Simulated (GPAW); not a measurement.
# X-ray absorption near the Pd L₃ edge of TiPd with and without a core hole

TiPd in the cubic space group Pm3̄m; a = 3.180 Å. The absorbing Pd atom has eight Ti at 2.75 Å and six Pd at 3.18 Å as nearest neighbours. GPAW gave the spectrum, with LDA and dipole transitions into the empty bands. The lines are broadened by a Gaussian of 2.25 eV full width that widens to 3.5 eV at 25 eV.

Both curves are for the same site and scaled to the same mean over the first 20 eV, so a change of the whole doesn't show. Each counts energy from its own Fermi level.

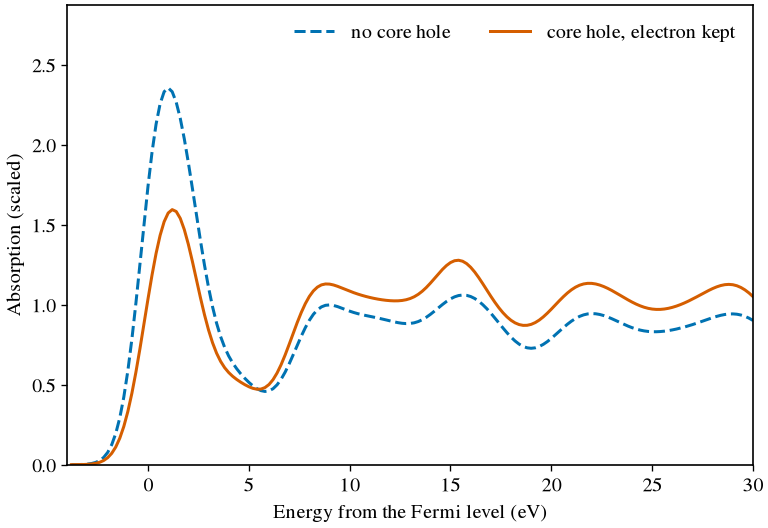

With the hole, the first 6 eV of the scaled curve hold 27 % less weight than without it. Point by point the curves differ by up to 35 % of the greatest height. In a metal the hole can pull levels below the Fermi level, where they fill and no longer absorb. A strong maximum moves from 1.0 to 1.2 eV and shrinks to 68 % of its height. The L₂ edge, which follows at higher energy, isn't included. The cell is small for a core hole: its images are 7.1 Å away.

Values given without a source come from calculations.

What the underlying runs cost (GPAW, LDA, TiPd, cutoff 430 eV), all on 4 MPI ranks of Arm Neoverse V2, shared host:

| run | atoms | k-mesh | spectrum's k-mesh | empty bands | core hole | wall time |
| --- | --- | --- | --- | --- | --- | --- |
| SCF | 2 | 8×8×8 | – | – | – | 6.1 s |
| core-level spectrum | 2 | 11×11×11 | 8×8×8 | 33 | – | 13 s |
| core-level spectrum | 18 | 4×4×4 | 4×4×4 | 265 | XCH | 11 min |
